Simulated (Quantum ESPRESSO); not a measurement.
# Phonon dispersion of Si

Si in the cubic space group Fd3̄m, with a = 5.394 Å. The plot shows phonons computed with LDA in Quantum ESPRESSO from force constants that density-functional perturbation theory gave on 4 × 4 × 4 wavevectors (a plane-wave cutoff of 435 eV and 8 × 8 × 8 k-points), at the computed lattice constants.

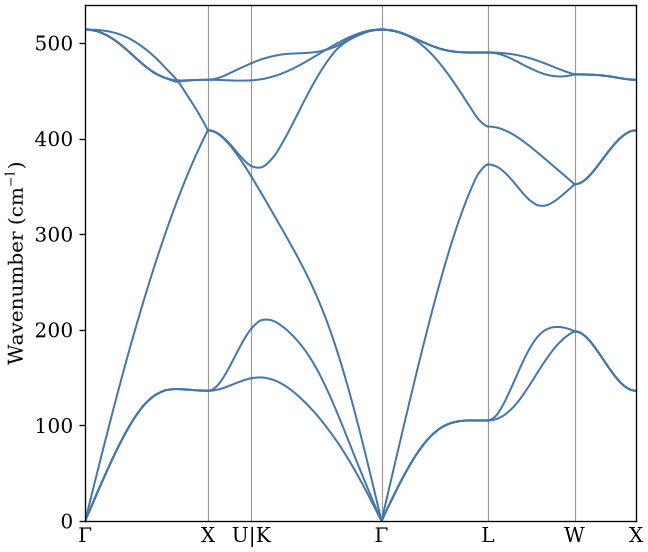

The primitive cell holds two atoms, which makes six branches: three acoustic ones and three optical ones. The top of the dispersion is 514 cm⁻¹, reached at Γ. Along Γ–X, for example, the two lowest branches coincide: they are the transverse acoustic pair, which reaches 136 cm⁻¹ at X. The slopes of the acoustic branches next to Γ give speeds of sound towards X of 4.8 km/s for the two transverse waves and 8.3 km/s for the longitudinal one.

| point | frequencies (cm⁻¹) |
| --- | --- |
| Γ | 0.0 (3×), 514 (3×) |
| X | 136 (2×), 409 (2×), 462 (2×) |
| U, K | 149, 201, 360, 371, 461, 479 |
| L | 105 (2×), 373, 413, 490 (2×) |
| W | 198 (2×), 352 (2×), 467 (2×) |

The crystal structure behind this run, an ordinary form of Si, was measured under non-ambient conditions.

Measured cost of this study's runs, whether or not they are used above (LDA, Si, 2 atoms, k-mesh 8×8×8, cutoff 32 Ry), on shared hosts:

| program | run | q-mesh | hardware | wall time |
| --- | --- | --- | --- | --- |
| Quantum ESPRESSO's pw.x | SCF | – | 4 MPI ranks of AMD EPYC 7B13 (Zen 3) | 1.9 s |
| Quantum ESPRESSO's ph.x | phonons by linear response | 4×4×4 | 4 MPI ranks of AMD EPYC 7B13 (Zen 3) | 4.1 min |
| Quantum ESPRESSO's matdyn.x | phonon dispersion | 4×4×4 | 1 thread of AMD EPYC 7B13 (Zen 3) | 0.66 s |

Each time is that of one step. Some steps read the files of earlier runs, which need not all be listed here.

[This study's Quantum ESPRESSO runs used version 7.5.]
